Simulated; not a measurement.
# A wrong correction and its price: H_F in LiF

H on an F site (H_F) in LiF (Fm3̄m), in a supercell of 54 atoms. The total energies were computed with PBEsol. The same total energies are turned into formation energies twice: with the image charges screened by the host's static dielectric constant, and with the electronic dielectric constant.

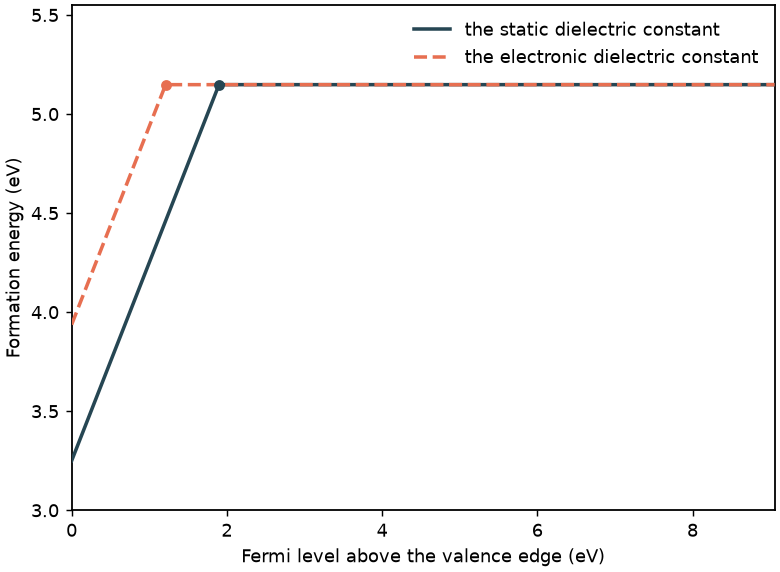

| charge state | static dielectric constant (eV) | the electronic dielectric constant (eV) | difference (eV) |
| --- | --- | --- | --- |
| +1 | 3.25 | 3.94 | 0.69 |
| 0 | 5.15 | 5.15 | 0.00 |

The ions were relaxed, so their share of the screening is missing; the state +1 shifts up by 0.69 eV, while the neutral one stays. ε(+1/0) moves from 1.90 to 1.21 eV above the valence edge. Energies are for the Fermi level at the valence edge, with pure elements as references.

Wall times in the study that this comes from, which may hold more runs than are used here, all on 4 threads of Arm Neoverse V1, shared host:

| run | level | formula | atoms | charge | k-mesh | cutoff | runs | wall time |
| --- | --- | --- | --- | --- | --- | --- | --- | --- |
| relaxation of atoms | PBEsol, spin-polarised | Li27HF26 | 54 | -1 | 1×1×1 | 420 eV | 1 | 28 s |
| relaxation of atoms | PBEsol | Li27HF26 | 54 | 0 | 1×1×1 | 420 eV | 1 | 13 s |
| relaxation of atoms | PBEsol, spin-polarised | Li27HF26 | 54 | +1 | 1×1×1 | 420 eV | 1 | 32 s |
| SCF and bands | PBEsol | LiF | 2 | 0 | 3×3×3 | 420 eV | 1 | 0.61 s |
| SCF and fields at the nuclei, from a saved state | PBEsol, spin-polarised | Li27HF26 | 54 | -1 | 2×2×2 | 420 eV | 1 | 65 s |
| SCF, from a saved state | PBEsol | Li27HF26 | 54 | 0 | 2×2×2 | 420 eV | 3 | 21 to 27 s each |
| SCF and fields at the nuclei, from a saved state | PBEsol, spin-polarised | Li27HF26 | 54 | +1 | 2×2×2 | 420 eV | 1 | 57 s |
| SCF and bands | PBEsol | LiF | 2 | 0 | 6×6×6 | 420 eV | 1 | 0.67 s |
| place-levels (post-processing) | PBEsol | Li27HF26 | 54 | 0 | – | – | 1 | 0.33 s |
| place-levels (post-processing) (altered settings) | PBEsol | Li27HF26 | 54 | 0 | – | – | 1 | 0.33 s |

Each time is that of one step. Some steps read the files of earlier runs, which need not all be listed here.
